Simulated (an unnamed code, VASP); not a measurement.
## SmS in two plane-wave programs

Aim: how closely do two programs agree when they are given the same cell, functional and k mesh?

Calculated with the unnamed code; plane waves, with VASP 6.6.1 beside it; zone-centre phonons at PBEsol, DFT+U.

In doubt: a part-filled 4f shell, where there is one, can sit in one of many states, so energies may not be the lowest and differences between runs may mislead; derivatives with an open 4f shell can jump between states, which bears on forces and vibrations.

## (1) Starting point

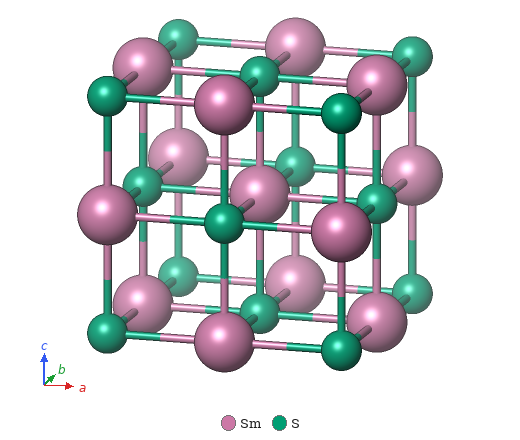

The cell as given, slightly off an axis (samarium pink, sulfur teal). This picture shows the conventional cell, with its axes. Some periodic images of atoms are drawn too.

## (2) VASP: zone-centre phonons, PBEsol, DFT+U

Second derivatives magnify differences that forces hide, and they need a tight electronic threshold.

Lines of VASP's logs that name or quote its potential files are left out.

INCAR reads:

```
SYSTEM = SmS
PREC = Accurate
ENCUT = 450
EDIFF = 1E-08
NELM = 150
ISMEAR = 0
SIGMA = 0.05
LREAL = .FALSE.
ALGO = Normal
GGA = PS
NBANDS = 21
ISPIN = 2
MAGMOM = 5 0
LDAU = .TRUE.
LDAUTYPE = 2
LDAUL = 3 -1
LDAUU = 6 0
LDAUJ = 0 0
LDAUPRINT = 1
LASPH = .TRUE.
LMAXMIX = 6
AMIX = 0.2
BMIX = 1E-04
AMIX_MAG = 0.8
BMIX_MAG = 1E-04
LORBIT = 11
LWAVE = .FALSE.
LCHARG = .FALSE.
KPAR = 4
IBRION = 6
NFREE = 2
POTIM = 0.015
NSW = 1
ISIF = 2
```

POSCAR reads:

```
SmS
1.0
    0.0000000000      2.9397575987      2.9397575987
    2.9397575987      0.0000000000      2.9397575987
    2.9397575987      2.9397575987      0.0000000000
Sm S
1 1
Direct
    0.5000000000      0.5000000000      0.5000000000
    0.0000000000      0.0000000000      0.0000000000
```

KPOINTS reads:

```
Automatic mesh
0
Gamma
10 10 10
0 0 0
```

PAW data sets: Sm and S (PBE family, release 64).

On the command line:

```
mpirun -np 4 vasp_std
```

Numbers of over 12 decimals in the logs are rounded to 6 here.

The log of the run:

```text
[banner, memory and clock lines left out]
running    4 mpi-ranks, on    1 nodes
 distrk:  each k-point on    1 cores,    4 groups
 distr:  one band on    1 cores,    1 groups

 POSCAR found type information on POSCAR SmS
 POSCAR found :  2 types and       2 ions
|                                                                             |
|               ----> ADVICE to this user running VASP <----                  |
|                                                                             |
|     You enforced a specific xc type in the INCAR file but a different       |
|     [... a line on the potential file left out ...]
|     I HOPE YOU KNOW WHAT YOU ARE DOING!                                     |
|                                                                             |

 LDA part: xc-table for (Slater+PW92), standard interpolation
 POSCAR, INCAR and KPOINTS ok, starting setup
 FFT: planning ... GRIDC
 FFT: planning ... GRID_SOFT
 FFT: planning ... GRID
 WAVECAR not read
 entering main loop
       N       E                     dE             d eps       ncg     rms          rms(c)
DAV:   1     0.133708546645E+03    0.13371E+03   -0.72738E+03  5300   0.347E+03
DAV:   2     0.102252957682E+02   -0.12348E+03   -0.11049E+03  5307   0.334E+02
DAV:   3    -0.764733696025E+01   -0.17873E+02   -0.17450E+02  6491   0.107E+02
DAV:   4    -0.975939693073E+01   -0.21121E+01   -0.20657E+01  7436   0.257E+01
DAV:   5    -0.986593829969E+01   -0.10654E+00   -0.10633E+00  6186   0.638E+00    0.313E+01
DAV:   6    -0.152009944221E+02   -0.53351E+01   -0.54605E+00  6685   0.313E+01    0.200E+01
DAV:   7    -0.152606539823E+02   -0.59660E-01   -0.17647E+00  5525   0.270E+01    0.128E+01
DAV:   8    -0.156426689050E+02   -0.38201E+00   -0.17661E+00  7193   0.131E+01    0.106E+01
DAV:   9    -0.167633544603E+02   -0.11207E+01   -0.13394E+00  6610   0.145E+01    0.737E+00
DAV:  10    -0.168318584021E+02   -0.68504E-01   -0.19584E-01  6687   0.101E+01    0.478E+00
DAV:  11    -0.171966957968E+02   -0.36484E+00   -0.91498E-02  6934   0.600E+00    0.599E+00
DAV:  12    -0.171899788789E+02    0.67169E-02   -0.44803E-03  6689   0.403E-01    0.636E+00
DAV:  13    -0.172905897489E+02   -0.10061E+00   -0.43587E-03  6293   0.156E+00    0.477E+00
DAV:  14    -0.172856699025E+02    0.49198E-02   -0.25238E-02  6231   0.358E+00    0.283E+00
[...]
DAV:  21    -0.172912081080E+02    0.62552E-06   -0.17906E-05  6966   0.534E-02    0.351E-01
DAV:  22    -0.172912130882E+02   -0.49802E-05   -0.73459E-06  7274   0.419E-02    0.125E-01
DAV:  23    -0.172912128402E+02    0.24804E-06   -0.27347E-06  7268   0.271E-02    0.397E-02
DAV:  24    -0.172912135395E+02   -0.69933E-06   -0.38377E-07  7246   0.444E-03    0.504E-02
DAV:  25    -0.172912138357E+02   -0.29625E-06   -0.75905E-07  6680   0.195E-02    0.991E-03
DAV:  26    -0.172912137554E+02    0.80300E-07   -0.23062E-07  7049   0.789E-03    0.181E-02
DAV:  27    -0.172912139632E+02   -0.20781E-06   -0.16417E-07  6002   0.870E-03    0.721E-03
DAV:  28    -0.172912139562E+02    0.70427E-08   -0.69807E-09  4168   0.140E-03
   1 F= -.17291214E+02 E0= -.17291083E+02  d E =-.262289E-03  mag=     6.0000
[...]
2 F= -.17290848E+02 E0= -.17290717E+02  d E =-.262419E-03  mag=     6.0000
[...]
3 F= -.17290848E+02 E0= -.17290717E+02  d E =-.262420E-03  mag=     6.0000
[...]
4 F= -.17290849E+02 E0= -.17290718E+02  d E =-.262418E-03  mag=     6.0000
 Finite differences progress:
  Degree of freedom:   2/  2
  Displacement:        1/  2
  Total:               3/  4
 bond charge predicted
       N       E                     dE             d eps       ncg     rms          rms(c)
DAV:   1    -0.172859537090E+02    0.48957E-02   -0.62133E-01  8648   0.262E+00    0.249E-01
DAV:   2    -0.172910811066E+02   -0.51274E-02   -0.53454E-02 15076   0.190E+00    0.132E-01
DAV:   3    -0.172909765772E+02    0.10453E-03   -0.76657E-04 11672   0.132E-01    0.957E-02
DAV:   4    -0.172908434971E+02    0.13308E-03   -0.66363E-04 13365   0.144E-01    0.468E-02
DAV:   5    -0.172908510059E+02   -0.75087E-05   -0.12310E-04 12281   0.576E-02    0.356E-02
DAV:   6    -0.172908528591E+02   -0.18532E-05   -0.19855E-05 15887   0.304E-02    0.237E-02
DAV:   7    -0.172908490742E+02    0.37849E-05   -0.12891E-05 13423   0.229E-02    0.762E-03
DAV:   8    -0.172908494218E+02   -0.34762E-06   -0.30999E-06 12793   0.998E-03    0.556E-03
DAV:   9    -0.172908494164E+02    0.53915E-08   -0.46836E-07 14843   0.412E-03    0.360E-03
DAV:  10    -0.172908494326E+02   -0.16209E-07   -0.11858E-07 11922   0.215E-03    0.297E-03
DAV:  11    -0.172908494337E+02   -0.10750E-08   -0.10385E-08  7985   0.105E-03
   5 F= -.17290849E+02 E0= -.17290718E+02  d E =-.262419E-03  mag=     6.0000
 Finite differences progress:
  Degree of freedom:   2/  2
  Displacement:        2/  2
  Total:               4/  4
```

Hardware: 4 MPI ranks of Intel Xeon 6975P-C (Granite Rapids), shared host.

Parts of OUTCAR (step 2):

```text
ion  position               nearest neighbor table
   1  0.500  0.500  0.500-   2 2.94   2 2.94   2 2.94   2 2.94   2 2.94   2 2.94
   2  0.000  0.000  0.000-   1 2.94   1 2.94   1 2.94   1 2.94   1 2.94   1 2.94

  LATTYP: Found a face centered cubic cell.
 ALAT       =     5.8795151974

 Subroutine GETGRP returns: Found 48 space group operations
 (whereof 48 operations were pure point group operations)

The static configuration has the point symmetry O_h .

 Found     47 irreducible k-points:

   k-points           NKPTS =     47   k-points in BZ     NKDIM =     47   number of bands    NBANDS=     21

   dimension x,y,z NGX =    30 NGY =   30 NGZ =   30
   dimension x,y,z NGXF=    60 NGYF=   60 NGZF=   60

   ENCUT  =  450.0 eV  33.07 Ry    5.75 a.u.   7.19  7.19  7.19*2*pi/ulx,y,z

   NELECT =      22.0000    total number of electrons

 k-points in reciprocal lattice and weights: Automatic mesh
   0.00000000  0.00000000  0.00000000       0.001
   0.10000000  0.00000000  0.00000000       0.008
   0.20000000  0.00000000  0.00000000       0.008
   0.30000000  0.00000000  0.00000000       0.008
   0.40000000  0.00000000  0.00000000       0.008
   0.50000000  0.00000000  0.00000000       0.004
   0.10000000  0.10000000  0.00000000       0.006
   0.20000000  0.10000000  0.00000000       0.024
   0.30000000  0.10000000  0.00000000       0.024
[...]
-0.30000000  0.40000000  0.20000000       0.024
  -0.30000000  0.50000000  0.20000000       0.012

atom =   1  type =  1  l = 3

 onsite density matrix

spin component  1

  0.9585  0.0000 -0.0077  0.0000  0.0000 -0.0000  0.0000
  0.0000  0.0003  0.0000 -0.0000 -0.0000 -0.0000  0.0000
 -0.0077  0.0000  0.9625 -0.0000  0.0000 -0.0000  0.0000
  0.0000 -0.0000 -0.0000  0.9526 -0.0000  0.0000  0.0000
  0.0000 -0.0000  0.0000 -0.0000  0.9625  0.0000  0.0077
 -0.0000 -0.0000 -0.0000  0.0000  0.0000  0.9685  0.0000
  0.0000  0.0000  0.0000  0.0000  0.0077  0.0000  0.9585

spin component  2

  0.0023 -0.0000  0.0011  0.0000  0.0000 -0.0000  0.0000
 -0.0000  0.0000 -0.0000  0.0000 -0.0000  0.0000  0.0000
  0.0011 -0.0000  0.0017 -0.0000  0.0000  0.0000 -0.0000
  0.0000  0.0000 -0.0000  0.0031  0.0000 -0.0000  0.0000
  0.0000 -0.0000  0.0000  0.0000  0.0017 -0.0000 -0.0011
 -0.0000  0.0000  0.0000 -0.0000 -0.0000  0.0009  0.0000
  0.0000  0.0000 -0.0000  0.0000 -0.0011  0.0000  0.0023

 occupancies and eigenvectors

  o =  0.0000  v =  0.0000  0.0000  0.0000  0.0000  0.0000  0.0000  0.0000  0.0000 -1.0000 -0.0000 -0.0000  0.0000  0.0000 -0.0000      0.0000  0.0000  0.0000  0.0000  0.0000  0.0000  0.0000  0.0000  0.0000  0.0000  0.0000  0.0000  0.0000  0.0000
  o =  0.0003  v =  0.0000 -1.0000  0.0000 -0.0000  0.0000 -0.0000  0.0000  0.0000  0.0000  0.0000  0.0000  0.0000  0.0000  0.0000      0.0000  0.0000  0.0000  0.0000  0.0000  0.0000  0.0000  0.0000  0.0000  0.0000  0.0000  0.0000  0.0000  0.0000
  o =  0.0009  v =  0.0000  0.0000  0.0000  0.0000  0.0000  0.0000  0.0000 -0.0000 -0.0000  0.0000  0.0000  0.7906  0.0000  0.6124      0.0000  0.0000  0.0000  0.0000  0.0000  0.0000  0.0000  0.0000  0.0000  0.0000  0.0000  0.0000  0.0000  0.0000
[...]
8       1.5488      1.00000
      9       3.1492      1.00000
     10       3.1492      1.00000
     11       3.1492      1.00000
     12       4.0662      0.00222
     13       4.0662      0.00222
     14       4.0663      0.00220
     15       5.6016      0.00000
     16       5.6025      0.00000
    ...

 k-point     2 :       0.1000    0.0000    0.0000
  band No.  band energies     occupation
    ...
     10       3.1308      1.00000
     11       3.1496      1.00000
     12       3.8656      0.99765
     13       3.9193      0.90457
     14       3.9199      0.90178
     15       5.6348      0.00000
     16       5.8071      0.00000
     17       5.8074      0.00000
     18       6.2245      0.00000
     19       6.9714      0.00000
    ...

 k-point     3 :       0.2000    0.0000    0.0000
  band No.  band energies     occupation
    ...
     10       3.0897      1.00000
     11       3.1509      1.00000
     12       3.6314      1.00000
     13       3.6988      1.00000
     14       3.6990      1.00000
     15       5.7868      0.00000
     16       6.3382      0.00000
     17       6.3383      0.00000
     18       7.3552      0.00000
     19       7.9836      0.00000
    ...

 k-point     4 :       0.3000    0.0000    0.0000
  band No.  band energies     occupation
    ...
     10       3.0489      1.00000
     11       3.1526      1.00000
     12       3.4935      1.00000
     13       3.5574      1.00000
     14       3.5575      1.00000
     15       6.1700      0.00000
     16       7.1137      0.00000
     17       7.1137      0.00000
     18       8.4052      0.00000
     19       9.0273      0.00000
    ...

 k-point     5 :       0.4000    0.0000    0.0000
  band No.  band energies     occupation
    ...
     10       3.0216      1.00000
     11       3.1539      1.00000
     12       3.4275      1.00000
     13       3.4878      1.00000
     14       3.4878      1.00000
     15       6.8120      0.00000
     16       7.9896      0.00000
     17       7.9897      0.00000
     18       8.5360      0.00000
     19       9.1824      0.00000
    ...

 k-point     6 :       0.5000    0.0000    0.0000
  band No.  band energies     occupation
    ...
     10       3.0122      1.00000
     11       3.1544      1.00000
     12       3.4087      1.00000
     13       3.4672      1.00000
     14       3.4673      1.00000
     15       7.4507      0.00000
     16       7.9970      0.00000
     17       8.4776      0.00000
     18       8.4777      0.00000
     19       9.2441      0.00000
    ...

 spin component 2
 k-point     1 :       0.0000    0.0000    0.0000
  band No.  band energies     occupation
    ...
      4     -12.3413      1.00000
      5      -8.9961      1.00000
      6       1.9821      1.00000
      7       1.9821      1.00000
      8       1.9823      1.00000
      9       6.1235      0.00000
     10       6.2004      0.00000
     11       6.2009      0.00000
     12       6.2009      0.00000
     13       7.3184      0.00000
    ...

  Total        0.0021465     -0.0034786     -0.0034786      0.0000000      0.0000000      0.0000000
  in kB        0.0676817     -0.1096874     -0.1096874      0.0000000      0.0000000      0.0000000
  external PRESSURE =      -0.0505644 kB  Pullay stress =       0.0000000 kB

  energy-cutoff  :      450.00
  volume of cell :       50.81
      direct lattice vectors                 reciprocal lattice vectors
     0.000000000  2.939757599  2.939757599    -0.170082050  0.170082050  0.170082050
     2.939757599  0.000000000  2.939757599     0.170082050 -0.170082050  0.170082050
     2.939757599  2.939757599  0.000000000     0.170082050  0.170082050 -0.170082050

 POSITION                                       TOTAL-FORCE (eV/Angst)
 -----------------------------------------------------------------------------------
      2.93976      2.93976      2.93976        -0.048649      0.000000      0.000000
     -0.01500      0.00000      0.00000         0.048649      0.000000      0.000000
 -----------------------------------------------------------------------------------
    total drift:                               -0.000018     -0.000000     -0.000000

  FREE ENERGIE OF THE ION-ELECTRON SYSTEM (eV)
  ---------------------------------------------------
  free  energy   TOTEN  =       -17.2908494337 eV

  energy  without entropy=      -17.2905870151  energy(sigma->0) =      -17.29071822

 Eigenvectors and eigenvalues of the dynamical matrix
 ----------------------------------------------------

   1 f  =    5.475721 THz    34.404971 2PiTHz  182.650397 cm-1    22.645753 meV
             X         Y         Z           dx          dy          dz
      2.939758  2.939758  2.939758     0.419188   -0.000000   -0.000000
      0.000000  0.000000  0.000000    -0.907900    0.000000   -0.000000

   2 f  =    5.475721 THz    34.404971 2PiTHz  182.650397 cm-1    22.645753 meV
             X         Y         Z           dx          dy          dz
      2.939758  2.939758  2.939758     0.000000   -0.250575    0.336051
      0.000000  0.000000  0.000000     0.000000    0.542709   -0.727838

   3 f  =    5.475721 THz    34.404971 2PiTHz  182.650397 cm-1    22.645753 meV
             X         Y         Z           dx          dy          dz
      2.939758  2.939758  2.939758     0.000000    0.336051    0.250575
      0.000000  0.000000  0.000000    -0.000000   -0.727838   -0.542709

   4 f/i=    0.000410 THz     0.002574 2PiTHz    0.013664 cm-1     0.001694 meV
             X         Y         Z           dx          dy          dz
      2.939758  2.939758  2.939758     0.000000   -0.157127   -0.894199
      0.000000  0.000000  0.000000     0.000000   -0.072548   -0.412862

   5 f/i=    0.000410 THz     0.002574 2PiTHz    0.013664 cm-1     0.001694 meV
             X         Y         Z           dx          dy          dz
      2.939758  2.939758  2.939758     0.902911   -0.093607    0.016449
      0.000000  0.000000  0.000000     0.416885   -0.043220    0.007594

   6 f/i=    0.000410 THz     0.002574 2PiTHz    0.013664 cm-1     0.001694 meV
             X         Y         Z           dx          dy          dz
      2.939758  2.939758  2.939758    -0.095042   -0.889286    0.156264
      0.000000  0.000000  0.000000    -0.043882   -0.410594    0.072149

 ELASTIC MODULI CONTR FROM IONIC RELAXATION (kBar)
 Direction    XX          YY          ZZ          XY          YZ          ZX
 --------------------------------------------------------------------------------
 XX           0.0000      0.0000      0.0000      0.0000      0.0000      0.0000
 YY           0.0000      0.0000      0.0000      0.0000      0.0000      0.0000
 ZZ           0.0000      0.0000      0.0000      0.0000      0.0000      0.0000
 XY           0.0000      0.0000      0.0000      0.0000      0.0000      0.0000
 YZ           0.0000      0.0000      0.0000      0.0000      0.0000      0.0000
 ZX           0.0000      0.0000      0.0000      0.0000      0.0000      0.0000
 --------------------------------------------------------------------------------

 total charge
# of ion       s       p       d       f       tot
--------------------------------------------------
    1        2.021   5.678   0.287   5.767  13.753
    2        1.314   2.429   0.000   0.000   3.743
--------------------------------------------------
tot          3.335   8.107   0.287   5.767  17.496

 magnetization (x)
# of ion       s       p       d       f       tot
--------------------------------------------------
    1       -0.017  -0.087   0.061   5.744   5.701
    2       -0.007  -0.065   0.000   0.000  -0.073
--------------------------------------------------
tot         -0.024  -0.153   0.061   5.744   5.629

[... 5 further parts left out ...]
```

(Continued in part 2 of 2.)

[Lines on the potential files, build, host, timing and source positions are cut from VASP's logs without a mark.]

[Logs are printed without paths, hosts, clocks, repeated set-up lines and the standing remarks that a program may print on its own settings, such as how far it seeks lower states.]

[Hosts, paths, dates, database ids (printed as entryN), source tags and the programs' standing remarks are cut or masked in the printed files.]
